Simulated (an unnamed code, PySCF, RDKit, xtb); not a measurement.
# CHCl2F: a search for the lowest isomer, part 2 of 2

Only the formula CHCl2F is given. Aim: find the structure of lowest free energy at 298.15 K, then its properties.

xtb, the unnamed code and PySCF; isolated molecules. The steps go on from the part before.

**13. Electronic excitations (TD-CAM-B3LYP/def2-SVPD)**

An in-house driver calls PySCF's response routines at TD-CAM-B3LYP/def2-SVPD; it has no typed input.

Standard output:

```text
coarse grid: 6040 points
cycle   1  E = -1058.3226189743  dE =  5.264e-01  |g| = 6.925e-01  |ddm| = 2.525e+00
cycle   2  E = -1058.2472574273  dE =  7.536e-02  |g| = 9.705e-01  |ddm| = 1.593e+00
cycle   3  E = -1058.4353482308  dE = -1.881e-01  |g| = 3.007e-02  |ddm| = 9.313e-01
cycle   4  E = -1058.4355215305  dE = -1.733e-04  |g| = 2.407e-02  |ddm| = 7.954e-02
cycle   5  E = -1058.4356258953  dE = -1.044e-04  |g| = 5.017e-03  |ddm| = 2.105e-02
cycle   6  E = -1058.4356330295  dE = -7.134e-06  |g| = 8.839e-04  |ddm| = 9.350e-03
final grid: 51680 points
cycle   7  E = -1058.5476260176  dE = -1.035e-05  |g| = 2.848e-03  |ddm| = 1.828e-02
cycle   8  E = -1058.5476259142  dE =  1.034e-07  |g| = 3.098e-03  |ddm| = 4.610e-03
cycle   9  E = -1058.5476274562  dE = -1.542e-06  |g| = 3.631e-04  |ddm| = 2.360e-03
cycle  10  E = -1058.5476274835  dE = -2.725e-08  |g| = 5.532e-05  |ddm| = 5.185e-04
cycle  11  E = -1058.5476274846  dE = -1.094e-09  |g| = 1.369e-05  |ddm| = 1.292e-04
cycle  12  E = -1058.5476274846  dE = -5.093e-11  |g| = 6.317e-06  |ddm| = 3.225e-05
converged SCF energy = -1058.5476274846

Static polarisability (au): isotropic 43.165, principal 35.978 40.564 52.953

Singlet excitations
state   eV       nm        f      main configurations
  1   7.1815    172.6   0.01457   H->L 0.87
  2   7.4376    166.7   0.00319   H-1->L 0.84
  3   7.5071    165.2   0.00031   H-2->L 0.82, H-1->L+1 0.09
  4   7.9280    156.4   0.00066   H-3->L 0.49, H->L+1 0.36
  5   8.6356    143.6   0.00165   H->L+1 0.39, H-3->L 0.27, H-2->L+1 0.13
  6   8.7847    141.1   0.00006   H->L+2 0.43, H-1->L+1 0.36
  7   8.9369    138.7   0.06874   H->L+2 0.45, H-1->L+1 0.28, H-2->L+2 0.08
  8   8.9777    138.1   0.02576   H-2->L+1 0.50, H-3->L 0.17, H-1->L+2 0.15

Triplet excitations (Tamm-Dancoff, eV): 6.4107 6.7000 6.7701
```

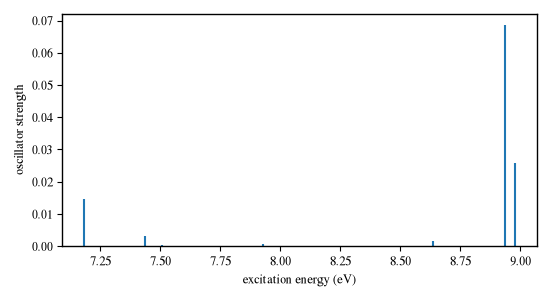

Vertical excitations as sticks.

The roots found:

| excited state | energy (eV) | strength |
| --- | --- | --- |
| 1 | 7.181 | 0.0146 |
| 2 | 7.438 | 0.0032 |
| 3 | 7.507 | 0.0003 |
| 4 | 7.928 | 0.0007 |
| 5 | 8.636 | 0.0016 |
| 6 | 8.785 | 0.0001 |
| 7 | 8.937 | 0.0687 |
| 8 | 8.978 | 0.0258 |

**14. NMR shieldings (GIAO PBE0/pcSseg-1)**

An in-house driver calls PySCF's response routines at GIAO PBE0/pcSseg-1; it has no typed input.

Standard output:

```text
coarse grid: 6040 points
cycle   1  E = -1058.3329848059  dE =  5.110e-01  |g| = 6.236e-01  |ddm| = 1.971e+00
cycle   2  E = -1058.2084172122  dE =  1.246e-01  |g| = 1.041e+00  |ddm| = 1.005e+00
cycle   3  E = -1058.4149943037  dE = -2.066e-01  |g| = 2.625e-02  |ddm| = 6.185e-01
cycle   4  E = -1058.4151034526  dE = -1.091e-04  |g| = 1.340e-02  |ddm| = 3.657e-02
cycle   5  E = -1058.4151434638  dE = -4.001e-05  |g| = 1.769e-03  |ddm| = 1.394e-02
cycle   6  E = -1058.4151439096  dE = -4.457e-07  |g| = 6.403e-04  |ddm| = 1.874e-03
final grid: 51680 points
cycle   7  E = -1058.4432161927  dE = -2.273e-05  |g| = 5.029e-03  |ddm| = 1.114e-02
cycle   8  E = -1058.4432131048  dE =  3.088e-06  |g| = 5.910e-03  |ddm| = 6.348e-03
cycle   9  E = -1058.4432201106  dE = -7.006e-06  |g| = 1.138e-03  |ddm| = 4.074e-03
cycle  10  E = -1058.4432203270  dE = -2.163e-07  |g| = 8.383e-05  |ddm| = 8.712e-04
cycle  11  E = -1058.4432203283  dE = -1.370e-09  |g| = 1.771e-05  |ddm| = 1.004e-04
cycle  12  E = -1058.4432203284  dE = -7.003e-11  |g| = 4.549e-06  |ddm| = 1.854e-05
converged SCF energy = -1058.4432203284

GIAO shielding tensors (ppm)
atom      isotropic    diamagn.    paramagn.     s11        s22        s33       span
  0 C       65.670     242.397    -176.727     30.662     72.988     93.360     62.698
  1 Cl     587.917    1145.265    -557.348    268.143    503.891    991.717    723.574
  2 Cl     587.917    1144.965    -557.049    268.148    503.887    991.715    723.566
  3 F      265.042     467.982    -202.940    173.479    300.464    321.182    147.703
  4 H       23.992      27.196      -3.204     20.579     23.499     27.898      7.319
```

Isotropic shieldings, averaged over atoms that the bond graph makes equivalent (absolute, not shifts):

| atoms | shielding (ppm) |
| --- | --- |
| C1 | 65.7 |
| Cl2, Cl3 | 587.9 |
| F4 | 265.0 |
| H5 | 23.99 |

**15. The cation at the same geometry (PBE0/def2-TZVPD)**

File input.yaml:

```yaml
crystal:
  periodic: [false, false, false]
  atoms:
    - symbol: C
      position_ang: [-0.948992, 0.069834, -0.524178]
    - symbol: Cl
      position_ang: [0.199365, -0.483766, -1.746557]
    - symbol: Cl
      position_ang: [-1.570921, -1.276665, 0.434752]
    - symbol: F
      position_ang: [-1.960865, 0.704516, -1.114680]
    - symbol: H
      position_ang: [-0.421348, 0.754476, 0.152910]
basis:
  gaussian: {orbitals: def2-TZVPD}
total_charge: 1
hamiltonian: {xc: pbe0}
magnetization: {spin_polarized: true, initial_magnetization: 1}
```

Run with:

```sh
$ dft run input.yaml --threads 1 --pin off --max-ram 2610MiB --events-out events.jsonl --progress --plain --runs-dir runs
```

Standard output:

```text
Warning: RAYON_NUM_THREADS=1 ignored (pool sized by the plan → 1); use --threads N
[... 2 set-up lines as earlier in the session ...]
  parameter a = 0.25
  parameter kappa = 0.804
  parameter beta = 0.06672455060314922
  exchange = (1 - a)*pbe_x(kappa = kappa, mu = beta*pi^2/3) + a*exact_x
  correlation = pbe_c(beta = beta)
1038 factors; their error is unknown
mean field evaluation 1: about -28788.1611 eV, gradient 4.1e1 eV
mean field evaluation 2: about -28755.8099 eV, gradient 9.6e1 eV
mean field evaluation 4: about -28793.7543 eV, gradient 7.6e0 eV
mean field evaluation 8: about -28794.0220 eV, gradient 1.6e-1 eV
mean field evaluation 16: about -28794.0826 eV, gradient 1.0e-2 eV
mean field evaluation 32: about -28793.9945 eV, gradient 4.2e-1 eV
mean field -28794.08256804 eV, -1058.1630170453 hartree, gradient 9.2e-6 eV, S^2 0.757536; 4 other end points of the search recorded, 0 dependent functions left out
reference -28794.08260264 eV, -1058.1630183168 hartree; 25, 24 occupied and 153, 154 virtual orbitals, 1038 factors
Total energy: -28794.08260264 eV, -1058.1630183168 hartree
```

Run time: 87 s. Hardware: 1 thread of AMD EPYC (Zen 3), shared host; peak memory 0.67 GiB.

Difference from the parent: 11.56 eV.

**16. The anion at the same geometry (PBE0/def2-TZVPD)**

File input.yaml:

```yaml
crystal:
  periodic: [false, false, false]
  atoms:
    - {symbol: C, position_ang: [-0.948992, 0.069834, -0.524178]}
    - {symbol: Cl, position_ang: [0.199365, -0.483766, -1.746557]}
    - {symbol: Cl, position_ang: [-1.570921, -1.276665, 0.434752]}
    - {symbol: F, position_ang: [-1.960865, 0.704516, -1.114680]}
    - {symbol: H, position_ang: [-0.421348, 0.754476, 0.152910]}
basis:
  gaussian:
    orbitals: def2-TZVPD
total_charge: -1
magnetization:
  spin_polarized: true
  initial_magnetization: 1
hamiltonian:
  xc: {name: PBE0}
scf:
  lower_state_search: "off"
```

Run with:

```sh
$ dft run input.yaml --threads 1 --pin off --max-ram 2610MiB --events-out events.jsonl --progress --plain --runs-dir runs
```

Standard output, shortened:

```text
Warning: RAYON_NUM_THREADS=1 ignored (pool sized by the plan → 1); use --threads N
[... 2 set-up lines as earlier in the session ...]
[...]
1038 factors; their error is unknown
[...]
a density is far from that of the atoms, so the factors are made again for it
1165 factors; integrals over basis functions are off by at most 8.7e-4 eV
mean field -28804.81684119 eV, -1058.5574943075 hartree, gradient 2.8e-6 eV, S^2 0.751204; 0 other end points of the search recorded, 0 dependent functions left out
reference -28804.81687383 eV, -1058.5574955072 hartree; 26, 25 occupied and 152, 153 virtual orbitals, 1165 factors
Total energy: -28804.81687383 eV, -1058.5574955072 hartree
Checks for a lower state left out: stability, starts, cluster_reference, orbital_swaps, neighbouring_geometries, increment
```

Wall time 33 s (1 thread of AMD EPYC (Zen 3), shared host); peak memory 0.43 GiB.

Parent less the species with the added electron: -0.83 eV. The extra electron isn't bound at this geometry, so the number measures the basis, not the molecule.

**17. The triplet at the same geometry (PBE0/def2-TZVPD)**

Edit input.yaml of step 16 so:

```diff
@@ -9,11 +9,4 @@
 basis:
-  gaussian:
-    orbitals: def2-TZVPD
-total_charge: -1
-magnetization:
-  spin_polarized: true
-  initial_magnetization: 1
-hamiltonian:
-  xc: {name: PBE0}
-scf:
-  lower_state_search: "off"
+  gaussian: {orbitals: def2-TZVPD}
+magnetization: {spin_polarized: true, initial_magnetization: 2}
+hamiltonian: {xc: {name: PBE0}}
```

Run with:

```sh
$ dft run input.yaml --threads 1 --pin off --max-ram 2610MiB --events-out events.jsonl --progress --plain --runs-dir runs
```

Standard output, shortened:

```text
Warning: RAYON_NUM_THREADS=1 ignored (pool sized by the plan → 1); use --threads N
[... 7 set-up lines as earlier in the session ...]
1038 factors; their error is unknown
mean field evaluation 1: about -28797.7117 eV, gradient 2.0e1 eV
mean field evaluation 2: about -28796.4600 eV, gradient 2.7e1 eV
mean field evaluation 4: about -28799.2575 eV, gradient 1.2e0 eV
mean field evaluation 8: about -28799.2648 eV, gradient 6.9e-2 eV
mean field evaluation 16: about -28799.3264 eV, gradient 4.3e-3 eV
mean field evaluation 32: about -28799.3264 eV, gradient 2.8e-6 eV
mean field -28799.32635297 eV, -1058.3557225870 hartree, gradient 1.1e-6 eV, S^2 2.007982; 4 other end points of the search recorded, 0 dependent functions left out
reference -28799.32640240 eV, -1058.3557244036 hartree; 26, 24 occupied and 152, 154 virtual orbitals, 1038 factors
Total energy: -28799.32640240 eV, -1058.3557244036 hartree
```

It took 96 s on 1 thread of AMD EPYC (Zen 3), shared host; peak memory 0.68 GiB.

It lies 6.32 eV above the singlet.

**18. Stability of the closed-shell solution (PBE0/def2-SVP)**

File input.py:

```python
from pyscf import gto, dft

molecule = gto.M(
    atom='''
C       -0.948992       0.069834      -0.524178
Cl       0.199365      -0.483766      -1.746557
Cl      -1.570921      -1.276665       0.434752
F       -1.960865       0.704516      -1.114680
H       -0.421348       0.754476       0.152910
''',
    charge=0,
    max_memory=1860,
    spin=0,
    verbose=3,
    basis='def2-svp',
)

calc0 = dft.RKS(molecule, xc='pbe0')
calc0 = calc0.density_fit(auxbasis='def2-universal-jkfit')
calc0.grids.level = 3
calc0.max_cycle = 100
calc0.kernel()
if not calc0.converged:
    calc0 = calc0.newton().run(calc0.mo_coeff, calc0.mo_occ)

energy = calc0.e_tot
print('E = %.10f Eh' % energy)
mo_i, mo_e, stable_i, stable_e = calc0.stability(internal=True, external=True, return_status=True)
print('stable: internal', stable_i, 'external', stable_e)
```

Run with:

```sh
$ OMP_NUM_THREADS=1 python input.py
```

Standard output:

```text
converged SCF energy = -1058.09781539091
E = -1058.0978153909 Eh
<class 'pyscf.df.df_jk.DFRKS'> wavefunction is stable in the internal stability analysis
<class 'pyscf.df.df_jk.DFRKS'> wavefunction is stable in the real -> complex stability analysis
<class 'pyscf.df.df_jk.DFRKS'> wavefunction is stable in the RHF/RKS -> UHF/UKS stability analysis
stable: internal True external True
```

**19. What came out**

The summary covers parts 1 to 2.

| quantity | value |
| --- | --- |
| lowest structure found | FC(Cl)Cl, singlet, Cs |
| funnel | 7 starts, 5 minima at GFN2-xTB, 3 screening runs, 2 relaxed, 1 ranked |
| harmonic wavenumbers, lowest and highest (PBE0-D3(BJ)/def2-SVP) | 279 and 3164 cm⁻¹ |
| rotational constants, same geometry | 0.2333, 0.108, 0.07723 cm⁻¹ |
| dipole moment (PBE0/def2-TZVPD) | 1.24 D |
| HOMO energy (PBE0/def2-TZVPD) | -9.18 eV |
| LUMO energy (PBE0/def2-TZVPD) | -0.65 eV |
| HOMO–LUMO gap (PBE0/def2-TZVPD) | 8.53 eV |
| lowest excitation (TD-CAM-B3LYP/def2-SVPD) | 7.18 eV (f = 0.015) |
| strongest of the states computed, same level | 8.94 eV (f = 0.069) |
| lowest triplet excitation, same level, Tamm-Dancoff | 6.41 eV |
| vertical ionisation energy | 11.56 eV |
| vertical electron affinity | -0.83 eV (unbound: the value depends on the basis) |
| vertical triplet less singlet | +6.32 eV |

What this shows: The lowest structure found is `FC(Cl)Cl`. Only this structure reached the final ranking, so no rival was compared at the last level. A measured dipole moment is 1.29 D (NIST CCCBDB Release 22 (SRD 101), experimental dipoles). The calculated dipole moment of 1.24 D is off by -0.05 D. Lowest found is not proven lowest: the search is finite, and each finalist counts with one conformer.
